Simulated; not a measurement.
# Settings and their price: bare LaAs nanocube (64 atoms)

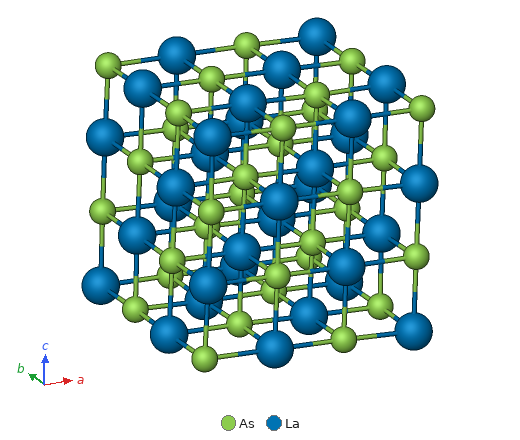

The cell (arsenic green, lanthanum blue).

The cell holds 64 atoms: 32 As and 32 La. Its edges and angles: a = 19.227 Å, b = 19.227 Å, c = 19.227 Å, α = 90.0°, β = 90.0°, γ = 90.0°. It derives from LaAs (rock-salt). Block of 4 x 4 x 4 atoms cut along {100} from rock-salt LaAs (a = 6.151 Å), 10 Å of vacuum; not relaxed, displaced by a Gaussian of 0.02 Å. Vacuum lies along a, b and c.

Geometry: as built.

Reference run: Kohn-Sham DFT, PBE, PAW (set soft_2), plane waves, cutoff 420 eV, Γ point, gaussian smearing of 0.025 eV.

```
r.m.s. force component                           : 0.5406 eV/Å
gap (highest filled to lowest empty level) : 0.8014 eV
SCF cycles                                       : 11
time                                             : 4 min on 4 threads of Arm Neoverse V1, shared host
```

Q: Estimate how much each variant changes the results, and its time and memory.
- support functions medium
- repeat of the reference
- functional PBEsol
- cutoff 200 eV

Each row is set against the plane-wave reference (Kohn-Sham DFT, PBE, PAW (set soft_2), plane waves; r.m.s. force component 0.541 eV/Å). Energies are set beside the reference only for runs with its functional, potentials and electron count. Times are for 4 threads of Arm Neoverse V1, shared host. The reference's time includes ELF and grids, which some other runs skip.

```
                     run  Δ force, r.m.s. (meV/Å)  share of r.m.s. force (%)  Δ energy (meV/atom)  Δ gap (eV)  cycles     time  host memory (GiB)
               reference                        -                          -                    -           -      11    4 min                9.1
support functions medium                    0.071                     0.0131               -0.476           0      16  9.4 min                9.6
 repeat of the reference                        0                     1.0e-4                    0           0      11  3.6 min                9.1
       functional PBEsol                      112                       20.7                    -     -0.0233      11  3.7 min                9.1
           cutoff 200 eV                     50.8                       9.40                 2796       -0.04      13     87 s                3.5
```

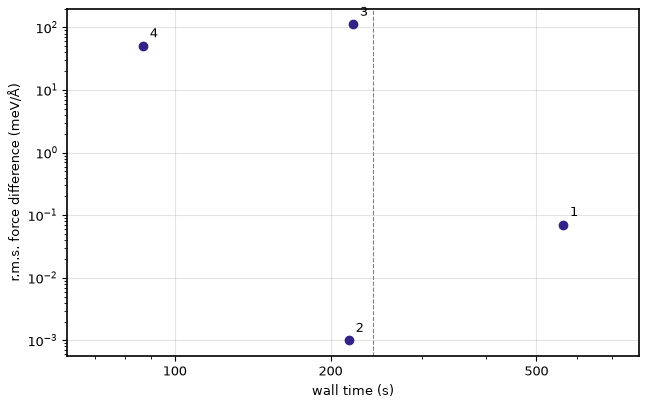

Force difference from the reference against wall time; the dashed line marks the reference's time. Points: 1 support functions medium; 2 repeat of the reference; 3 functional PBEsol; 4 cutoff 200 eV.

The change to functional PBEsol moves the forces by 112 meV/Å r.m.s. (21 %). Among numerical settings the force difference runs from 0.071 meV/Å (support functions medium) to 51 meV/Å (cutoff 200 eV). At 64 atoms the run with support functions medium takes roughly 2.3 times the time of plane waves (whose run also made extra analyses, so the like-for-like ratio is larger), in 16 SCF cycles against 11. Differences between support functions and plane waves include what basis error the plane-wave run still has. 

[Logs are printed without paths, hosts, clocks, repeated set-up lines and the standing remarks that a program may print on its own settings, such as how far it seeks lower states.]

[Hosts, paths, dates, database ids (printed as entryN), source tags and the programs' standing remarks are cut or masked in the printed files.]
